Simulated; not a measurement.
# Run report: Bi4Pb4Cl4O7, nudged elastic band (part 1 of 3)

The run: nudged elastic band of Bi4Pb4Cl4O7 (defect cell, 19 atoms in the cell). Method and program: DFT with PBE, PAW plane waves, no spin polarisation.

The structure derives from an entry of the Crystallography Open Database. Figures and captions count atoms from 1; the log counts them from 0 in places.

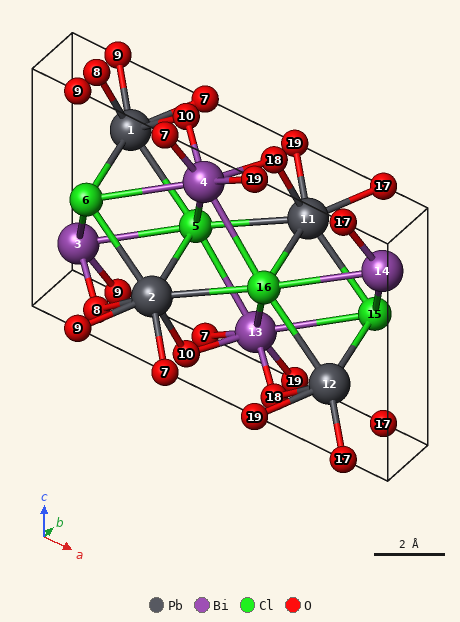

*The structure as given in the input (ball-and-stick view of the cell of the calculation, seen slightly off an axis; atoms are numbered from 1 in the order of the input).*

**Input**
```yaml
crystal:
  lattice:
    - [-11.42754, 0.0, 0.0]
    - [0.0, -5.660968, 0.0]
    - [2.856885, 0.0, 6.308299]
  atoms:
    - { symbol: Pb, position: [0.19186398, 0.75334954, 0.76895119] }
    - { symbol: Pb, position: [0.30951719, 0.24481407, 0.23127863] }
    - { symbol: Bi, position: [0.04526092, 0.7511273, 0.18254127] }
    - { symbol: Bi, position: [0.4545587, 0.24821994, 0.82103407] }
    - { symbol: Cl, position: [0.37558884, 0.74807095, 0.50073068] }
    - { symbol: Cl, position: [0.12451634, 0.24626543, 0.50269178] }
    - { symbol: O, position: [0.37352252, 2.591e-05, -0.00383693] }
    - { symbol: O, position: [0.12509588, 0.49876676, 0.00088431] }
    - { symbol: O, position: [0.12779178, 0.00288752, -0.00040199] }
    - { symbol: O, position: [0.37669595, 0.50243632, 0.00058157] }
    - { symbol: Pb, position: [0.69201197, 0.74599855, 0.76618865] }
    - { symbol: Pb, position: [0.80776938, 0.25563216, 0.229472] }
    - { symbol: Bi, position: [0.54424671, 0.75066798, 0.17869739] }
    - { symbol: Bi, position: [0.95733577, 0.24625605, 0.81712362] }
    - { symbol: Cl, position: [0.87850841, 0.75362117, 0.50124445] }
    - { symbol: Cl, position: [0.62421205, 0.24690202, 0.50146041] }
    - { symbol: O, position: [0.87526499, 0.00016204, -0.00059037] }
    - { symbol: O, position: [0.62363233, 0.50559361, -7.319e-05] }
    - { symbol: O, position: [0.62600113, -0.00337743, -0.0031596] }
kpoints:
  mp_grid: { grid: [2, 3, 2] }
magnetization:
  spin_polarized: false
scf:
  occupations: { method: gaussian, width: 0.1 }
hamiltonian:
  pseudopotentials: { kind: paw }
  xc: pbe
basis:
  ecutwfc: 420
neb:
  images: 3
  relax_end_points: true
  climbing: true
  f_tol: 0.05
  max_iterations: 40
  order_check: false
  final_atoms:
    - { symbol: Pb, position: [0.19186398, 0.75334954, 0.76895119] }
    - { symbol: Pb, position: [0.30951719, 0.24481407, 0.23127863] }
    - { symbol: Bi, position: [0.04526092, 0.7511273, 0.18254127] }
    - { symbol: Bi, position: [0.4545587, 0.24821994, 0.82103407] }
    - { symbol: Cl, position: [0.37558884, 0.74807095, 0.50073068] }
    - { symbol: Cl, position: [0.12451634, 0.24626543, 0.50269178] }
    - { symbol: O, position: [0.37352252, 2.591e-05, -0.00383693] }
    - { symbol: O, position: [0.12509588, 0.49876676, 0.00088431] }
    - { symbol: O, position: [0.12779178, 0.00288752, -0.00040199] }
    - { symbol: O, position: [0.37669595, 0.50243632, 0.00058157] }
    - { symbol: Pb, position: [0.69201197, 0.74599855, 0.76618865] }
    - { symbol: Pb, position: [0.80776938, 0.25563216, 0.229472] }
    - { symbol: Bi, position: [0.54424671, 0.75066798, 0.17869739] }
    - { symbol: Bi, position: [0.95733577, 0.24625605, 0.81712362] }
    - { symbol: Cl, position: [0.87850841, 0.75362117, 0.50124445] }
    - { symbol: Cl, position: [0.62421205, 0.24690202, 0.50146041] }
    - { symbol: O, position: [0.87526499, 0.00016204, -0.00059037] }
    - { symbol: O, position: [0.87492959, 0.49794497, -0.00094026] }
    - { symbol: O, position: [0.62600113, -0.00337743, -0.0031596] }
```

Machine: 4 threads of Intel Xeon (Emerald Rapids), 16 GiB of memory available, shared host.

Launched with:
```bash
dft run input.yaml --threads 4 --pin off --max-ram 8192MiB --backend cpu --events-out ev --progress --plain --runs-dir out
```

**Output**
```
Warning: neb: disabling space-group detection — the band's intermediate images generally break the endpoint symmetry, so no spatial operation reduces the k-mesh or symmetrises the density, except that a semilocal band can use its path's symmetry ahead of convergence; time reversal is kept, so that k and −k are solved as one point where they differ and the mesh holds both, and exact exchange and, on two spinor components, a DFT+U term hold to it where the run has them: on two components no moment then forms, and a state that bears one, which a typed moment (crystal.atoms[].spin; refused beside efield: under a hybrid functional) reaches, can lie lower, under hf by electronvolts; crystal.symmetry.detect: false (a key that needs symmetry detection or time reversal refuses this as the deck is read) with time_reversal: false beside it drops time reversal too
Engine: dft, x86_64-unknown-linux-gnu
Pseudopotentials: kind: paw
Pseudopotential: Pb, paw, valence charge 14, recommended cutoff 420 eV (normal), Pb.paw
Pseudopotential: Bi, paw, valence charge 15, recommended cutoff 420 eV (normal), Bi.paw
Pseudopotential: Cl, paw, valence charge 7, recommended cutoff 420 eV (normal), Cl.paw
Pseudopotential: O, paw, valence charge 6, recommended cutoff 420 eV (normal), O.paw
Functional definition: PBE
  parameter kappa = 0.804
  parameter beta = 0.06672455060314922
  exchange = pbe_x(kappa = kappa, mu = beta*pi^2/3)
  correlation = pbe_c(beta = beta)
parallel-image band execution: 2 concurrent image workers
NEB image 0
Crystal: 19 atoms, lattice volume = 408.090 Å³
Basis set: ecut = 420 eV, 7967 PW (Γ), exchange–correlation on 160×80×96 points (8 copies of the dense FFT grid, shifted against one another)
Bands: 112, of which v1, the nominal top of the filled ones, is band 93 counted from 1 (92 counted from 0)
Symmetry: 1 space group operations
k-points: 8 of 12 (time reversal used)
Non-local potential: Pb, projectors of the file, l = 0: 2, l = 1: 2, l = 2: 2, l = 3: 2
Non-local potential: Bi, projectors of the file, l = 0: 2, l = 1: 2, l = 2: 2, l = 3: 2
Non-local potential: Cl, projectors of the file, l = 0: 2, l = 1: 2, l = 2: 2
Non-local potential: O, projectors of the file, l = 0: 2, l = 1: 2, l = 2: 1
PAW form: soft (Blöchl's): semilocal exchange-correlation on the pseudo side does not see the compensation charge
PAW one-centre angular grid: Pb, 590 points (default); XC on 64 Gauss nodes
PAW one-centre angular grid: Bi, 590 points (default); XC on 64 Gauss nodes
PAW one-centre angular grid: Cl, 110 points (default); XC on 64 Gauss nodes
PAW one-centre angular grid: O, 110 points (default); XC on 64 Gauss nodes
Initial density: superposition of atomic densities (neutral atoms: chi_scale 0, normalization atom), corrected by the library's trained network
Initial wavefunctions: pseudopotential atomic-orbital guess
Functional: x = pbe(κ = 0.804, μ = 0.2195149727645171), c = pbe(β = 0.06672455060314922)
SCF iter   1: F=—  HF=-105505.828304 eV  |F-HF|=—  |Δ(HF+E_count)|=         —  Δρ=3.93e-3  dr2=2.29e-1  ethr=1.77e-3  ⟨swp⟩=6.4  Hψ=3834  notcnv=0  defer=2
preconditioner: auto → Resta (q_TF=auto, 2.393 Å⁻¹)  ε∞=3.5  [insulator: Δε(μ)=0.649 eV  Ē_g=15.741 eV  σ=0.100 eV  W_gap=1.00  n_scr=90 (ndim 8)  ℏωp=25.1 eV  f_vac=0.006  D(μ)=0.00/eV (n_scr^D=0)  ε∞_Penn≈3.5]
SCF iter   2: F=—  HF=-105505.792213 eV  |F-HF|=—  |Δ(HF+E_count)|=   3.61e-2  Δρ=2.02e-3  dr2=6.03e-2  ethr=1.23e-4  ⟨swp⟩=1.6  Hψ=1037  notcnv=0  defer=3
SCF iter   3: F=—  HF=-105505.777499 eV  |F-HF|=—  |Δ(HF+E_count)|=   1.47e-2  Δρ=5.98e-4  dr2=2.49e-3  ethr=3.24e-5  ⟨swp⟩=2.0  Hψ=1054  notcnv=0  defer=3
SCF iter   4: F=—  HF=-105505.777178 eV  |F-HF|=—  |Δ(HF+E_count)|=   3.21e-4  Δρ=1.57e-4  dr2=1.23e-4  ethr=1.34e-6  ⟨swp⟩=2.0  Hψ=1138  notcnv=0  defer=3
SCF iter   5: F=—  HF=-105505.777226 eV  |F-HF|=—  |Δ(HF+E_count)|=   4.83e-5  Δρ=3.82e-5  dr2=7.23e-6  ethr=6.63e-8  ⟨swp⟩=2.0  Hψ=1249  notcnv=0  defer=3
SCF iter   6: F=—  HF=-105505.777117 eV  |F-HF|=—  |Δ(HF+E_count)|=   1.09e-4  Δρ=1.12e-5  dr2=6.01e-7  ethr=3.89e-9  ⟨swp⟩=2.0  Hψ=1545  notcnv=0  defer=26
SCF iter   7: F=-105505.777117 eV  HF=-105505.777117 eV  |F-HF|=9.56e-9  |Δ(HF+E_count)|=   2.56e-7  Δρ=3.04e-6  dr2=4.86e-8  ethr=5.38e-11  ⟨swp⟩=5.0  Hψ=3496  notcnv=0
SCF 1 converged in 7 iterations: F = -105505.777117 eV  dr2 = 4.86e-8
  greatest PAW one-centre occupation: 0.991 electrons in one spin orbital (limit 2), on the Bi atom at site 3 (counted from 0), in its partial waves of l = 2
NSCF: frozen V_eff on 8 k-points
NEB image 4
SCF iter   1: F=—  HF=-105505.827216 eV  |F-HF|=—  |Δ(HF+E_count)|=         —  Δρ=3.88e-3  dr2=2.16e-1  ethr=1.77e-3  ⟨swp⟩=6.4  Hψ=3610  notcnv=0  defer=3
preconditioner: auto → Resta (q_TF=auto, 2.393 Å⁻¹)  ε∞=3.5  [insulator: Δε(μ)=0.675 eV  Ē_g=15.736 eV  σ=0.100 eV  W_gap=1.00  n_scr=90 (ndim 8)  ℏωp=25.1 eV  f_vac=0.006  D(μ)=0.00/eV (n_scr^D=0)  ε∞_Penn≈3.5]
SCF iter   2: F=—  HF=-105505.795538 eV  |F-HF|=—  |Δ(HF+E_count)|=   3.17e-2  Δρ=2.00e-3  dr2=5.76e-2  ethr=1.16e-4  ⟨swp⟩=1.6  Hψ=1037  notcnv=0  defer=3
SCF iter   3: F=—  HF=-105505.781576 eV  |F-HF|=—  |Δ(HF+E_count)|=   1.40e-2  Δρ=5.47e-4  dr2=2.13e-3  ethr=3.10e-5  ⟨swp⟩=2.0  Hψ=1055  notcnv=0  defer=3
SCF iter   4: F=—  HF=-105505.781381 eV  |F-HF|=—  |Δ(HF+E_count)|=   1.96e-4  Δρ=1.52e-4  dr2=1.04e-4  ethr=1.15e-6  ⟨swp⟩=2.2  Hψ=1269  notcnv=0  defer=3
SCF iter   5: F=—  HF=-105505.781440 eV  |F-HF|=—  |Δ(HF+E_count)|=   5.90e-5  Δρ=3.86e-5  dr2=7.15e-6  ethr=5.61e-8  ⟨swp⟩=2.0  Hψ=1240  notcnv=0  defer=3
SCF iter   6: F=—  HF=-105505.781306 eV  |F-HF|=—  |Δ(HF+E_count)|=   1.34e-4  Δρ=1.05e-5  dr2=5.19e-7  ethr=3.84e-9  ⟨swp⟩=2.0  Hψ=1530  notcnv=0  defer=23
SCF iter   7: F=-105505.781306 eV  HF=-105505.781306 eV  |F-HF|=6.24e-9  |Δ(HF+E_count)|=   2.78e-7  Δρ=2.45e-6  dr2=2.92e-8  ethr=5.38e-11  ⟨swp⟩=5.0  Hψ=3494  notcnv=0
SCF 2 converged in 7 iterations: F = -105505.781306 eV  dr2 = 2.92e-8
[... from here on the iterations of each SCF are left out, up to the last one ...]
NSCF: frozen V_eff on 8 k-points
NEB end point (image 0): max|allowed force component| = 1.343e0 eV/Å (the criterion of neb.relax_end_points is 1.000e-2)
NEB end point (image 4): max|allowed force component| = 1.436e0 eV/Å (the criterion of neb.relax_end_points is 1.000e-2)
NEB image 0, for its relaxation
Initial density: handed on by an earlier stage of this run
Initial wavefunctions: those handed on with the density
preconditioner: auto → Resta (q_TF=auto, 2.393 Å⁻¹)  ε∞=3.5  [insulator: Δε(μ)=0.462 eV  Ē_g=15.753 eV  σ=0.100 eV  W_gap=1.00  n_scr=90 (ndim 8)  ℏωp=25.1 eV  f_vac=0.005  D(μ)=0.01/eV (n_scr^D=0)  ε∞_Penn≈3.5]
SCF 3 converged in 7 iterations: F = -105505.777117 eV  dr2 = 2.21e-13
NEB image 0, for its relaxation
preconditioner: auto → Resta (q_TF=auto, 2.393 Å⁻¹)  ε∞=3.4  [insulator: Δε(μ)=1.047 eV  Ē_g=16.078 eV  σ=0.100 eV  W_gap=1.00  n_scr=90 (ndim 8)  ℏωp=25.1 eV  f_vac=0.002  D(μ)=0.00/eV (n_scr^D=0)  ε∞_Penn≈3.4]
SCF 4 converged in 7 iterations: F = -105506.283640 eV  dr2 = 9.42e-8
NEB image 0, for its relaxation
preconditioner: auto → Resta (q_TF=auto, 2.393 Å⁻¹)  ε∞=3.5  [insulator: Δε(μ)=1.047 eV  Ē_g=15.916 eV  σ=0.100 eV  W_gap=1.00  n_scr=90 (ndim 8)  ℏωp=25.1 eV  f_vac=0.005  D(μ)=0.00/eV (n_scr^D=0)  ε∞_Penn≈3.5]
SCF 5 converged in 7 iterations: F = -105506.416230 eV  dr2 = 2.43e-8
NEB image 0, for its relaxation
preconditioner: auto → Resta (q_TF=auto, 2.393 Å⁻¹)  ε∞=3.5  [insulator: Δε(μ)=1.078 eV  Ē_g=15.935 eV  σ=0.100 eV  W_gap=1.00  n_scr=90 (ndim 8)  ℏωp=25.1 eV  f_vac=0.006  D(μ)=0.00/eV (n_scr^D=0)  ε∞_Penn≈3.5]
SCF 6 converged in 6 iterations: F = -105506.455633 eV  dr2 = 4.19e-8
NEB image 0, for its relaxation
preconditioner: auto → Resta (q_TF=auto, 2.393 Å⁻¹)  ε∞=3.5  [insulator: Δε(μ)=0.982 eV  Ē_g=15.957 eV  σ=0.100 eV  W_gap=1.00  n_scr=90 (ndim 8)  ℏωp=25.1 eV  f_vac=0.005  D(μ)=0.00/eV (n_scr^D=0)  ε∞_Penn≈3.5]
SCF 7 converged in 6 iterations: F = -105506.474017 eV  dr2 = 7.72e-8
NEB image 0, for its relaxation
preconditioner: auto → Resta (q_TF=auto, 2.393 Å⁻¹)  ε∞=3.5  [insulator: Δε(μ)=1.033 eV  Ē_g=15.942 eV  σ=0.100 eV  W_gap=1.00  n_scr=90 (ndim 8)  ℏωp=25.1 eV  f_vac=0.005  D(μ)=0.00/eV (n_scr^D=0)  ε∞_Penn≈3.5]
SCF 8 converged in 6 iterations: F = -105506.486208 eV  dr2 = 1.74e-8
NEB image 0, for its relaxation
preconditioner: auto → Resta (q_TF=auto, 2.393 Å⁻¹)  ε∞=3.5  [insulator: Δε(μ)=1.036 eV  Ē_g=15.944 eV  σ=0.100 eV  W_gap=1.00  n_scr=90 (ndim 8)  ℏωp=25.1 eV  f_vac=0.005  D(μ)=0.00/eV (n_scr^D=0)  ε∞_Penn≈3.5]
SCF 9 converged in 6 iterations: F = -105506.487544 eV  dr2 = 2.29e-9
NEB image 0, for its relaxation
preconditioner: auto → Resta (q_TF=auto, 2.393 Å⁻¹)  ε∞=3.5  [insulator: Δε(μ)=1.027 eV  Ē_g=15.944 eV  σ=0.100 eV  W_gap=1.00  n_scr=90 (ndim 8)  ℏωp=25.1 eV  f_vac=0.005  D(μ)=0.00/eV (n_scr^D=0)  ε∞_Penn≈3.5]
SCF 10 converged in 6 iterations: F = -105506.487737 eV  dr2 = 6.77e-10
NEB image 0, for its relaxation
preconditioner: auto → Resta (q_TF=auto, 2.393 Å⁻¹)  ε∞=3.5  [insulator: Δε(μ)=1.031 eV  Ē_g=15.944 eV  σ=0.100 eV  W_gap=1.00  n_scr=90 (ndim 8)  ℏωp=25.1 eV  f_vac=0.005  D(μ)=0.00/eV (n_scr^D=0)  ε∞_Penn≈3.5]
SCF 11 converged in 6 iterations: F = -105506.487662 eV  dr2 = 1.14e-9
NEB image 0, for its relaxation
SCF 12 converged in 6 iterations: F = -105506.487795 eV  dr2 = 5.98e-10
NEB image 0
preconditioner: auto → Resta (q_TF=auto, 2.393 Å⁻¹)  ε∞=3.5  [insulator: Δε(μ)=1.030 eV  Ē_g=15.943 eV  σ=0.100 eV  W_gap=1.00  n_scr=90 (ndim 8)  ℏωp=25.1 eV  f_vac=0.005  D(μ)=0.00/eV (n_scr^D=0)  ε∞_Penn≈3.5]
SCF 13 converged in 7 iterations: F = -105506.487795 eV  dr2 = 1.72e-14
NSCF: frozen V_eff on 8 k-points
NEB end point (image 0): relaxed in 63 SCF iterations, 0.710678 eV lower, largest move of an atom 0.211 Å; not tested for a saddle point
NEB image 4, for its relaxation
preconditioner: auto → Resta (q_TF=auto, 2.393 Å⁻¹)  ε∞=3.5  [insulator: Δε(μ)=0.486 eV  Ē_g=15.747 eV  σ=0.100 eV  W_gap=1.00  n_scr=90 (ndim 8)  ℏωp=25.1 eV  f_vac=0.005  D(μ)=0.01/eV (n_scr^D=0)  ε∞_Penn≈3.5]
SCF 14 converged in 7 iterations: F = -105505.781306 eV  dr2 = 7.53e-14
NEB image 4, for its relaxation
preconditioner: auto → Resta (q_TF=auto, 2.393 Å⁻¹)  ε∞=3.4  [insulator: Δε(μ)=1.062 eV  Ē_g=16.091 eV  σ=0.100 eV  W_gap=1.00  n_scr=90 (ndim 8)  ℏωp=25.1 eV  f_vac=0.002  D(μ)=0.00/eV (n_scr^D=0)  ε∞_Penn≈3.4]
SCF 15 converged in 8 iterations: F = -105506.261784 eV  dr2 = 7.65e-9
NEB image 4, for its relaxation
preconditioner: auto → Resta (q_TF=auto, 2.393 Å⁻¹)  ε∞=3.5  [insulator: Δε(μ)=1.023 eV  Ē_g=15.893 eV  σ=0.100 eV  W_gap=1.00  n_scr=90 (ndim 8)  ℏωp=25.1 eV  f_vac=0.006  D(μ)=0.00/eV (n_scr^D=0)  ε∞_Penn≈3.5]
SCF 16 converged in 7 iterations: F = -105506.422578 eV  dr2 = 2.77e-8
NEB image 4, for its relaxation
preconditioner: auto → Resta (q_TF=auto, 2.393 Å⁻¹)  ε∞=3.5  [insulator: Δε(μ)=0.972 eV  Ē_g=15.948 eV  σ=0.100 eV  W_gap=1.00  n_scr=90 (ndim 8)  ℏωp=25.1 eV  f_vac=0.004  D(μ)=0.00/eV (n_scr^D=0)  ε∞_Penn≈3.5]
SCF 17 converged in 6 iterations: F = -105506.470433 eV  dr2 = 5.93e-8
```

The run behind this (19 atoms in its input) took 4.3 min (wall time) on 4 threads of Intel Xeon Platinum 8559C (Emerald Rapids). The machine was shared, so the time is rough. The program was a development build.
